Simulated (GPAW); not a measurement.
CdTe (P6_3mc), treated twice.

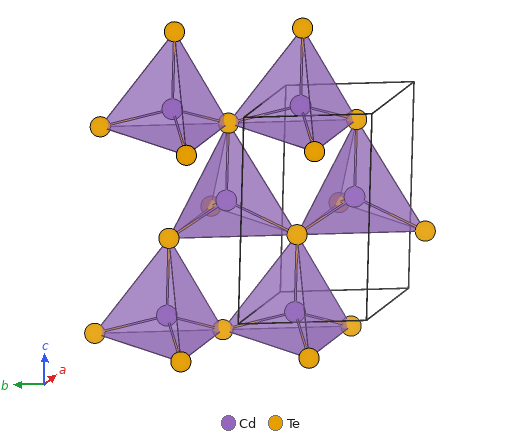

The structure (cadmium purple, tellurium orange). 1×2×1 cells are drawn. Some periodic images of atoms are drawn too.

```cif
data_structure
_symmetry_space_group_name_H-M 'P 1'
_symmetry_Int_Tables_number 1
_cell_length_a 4.6333
_cell_length_b 4.6333
_cell_length_c 7.6024
_cell_angle_alpha 90.000
_cell_angle_beta 90.000
_cell_angle_gamma 120.000
_cell_volume 141.34
loop_
_atom_site_label
_atom_site_type_symbol
_atom_site_fract_x
_atom_site_fract_y
_atom_site_fract_z
_atom_site_occupancy
Cd1 Cd 0.33333 0.66667 0.00036 1
Cd2 Cd 0.66667 0.33333 0.50036 1
Te3 Te 0.33333 0.66667 0.37464 1
Te4 Te 0.66667 0.33333 0.87464 1
```

The cell and positions are those that the Materials Project relaxed with its own functionals (PBE, PBE+U or r2SCAN), kept fixed. This is not the form that CdTe usually takes at ambient conditions. Spin-orbit coupling is left out unless a run names it.

The first (GPAW, G0W0 on LDA, PAW, 3×3×2 mesh, 320 bands, screening to 100 eV, Godby-Needs plasmon pole) moved the gap on the mesh from 0.43 eV to 1.32 eV.

**Question.** What gap does the second give (GPAW, G0W0 with rALDA vertex on LDA, PAW, 3×3×2 mesh, 149 bands, screening to 60 eV, Godby-Needs plasmon pole)?

1.35 eV, that is +0.03 eV from the first. 

These stock PAW sets were not made for GW; the filled d or f shell of Te lies in the frozen core, which bears on start and correction.

In the G0W0 with rALDA vertex run levels were corrected at 1 k point alone, so a gap called «on the mesh» is the least over those, and an edge elsewhere would be missed.

Wall times in the study that this comes from, which may hold more runs than are used here (GPAW, LDA, CdTe, 4 atoms, k-mesh 3×3×2, cutoff 450 eV), all on 4 MPI ranks of AMD EPYC 9R14 (Zen 4), shared host:

| run | bands | screening cutoff | frequencies | wall time |
| --- | --- | --- | --- | --- |
| states at fixed density | 330 | – | – | 28 s |
| GW | 320 | 100 eV | plasmon pole | 8.4 min |
| GW | 149 | 60 eV | plasmon pole | 1.9 min |

Each time is that of one step. Some steps read the files of earlier runs, which need not all be listed here.

[Paths, hosts, dates, memory and timing lines, banners, echoed tables and standing remarks are left out of the program output.]

[Logs are printed without paths, hosts, clocks, repeated set-up lines and the standing remarks that a program may print on its own settings, such as how far it seeks lower states.]

[Runs of the session that timed out or met a known fault of the program may be left out.]

[Hosts, paths, dates, database ids (printed as entryN), source tags and the programs' standing remarks are cut or masked in the printed files.]
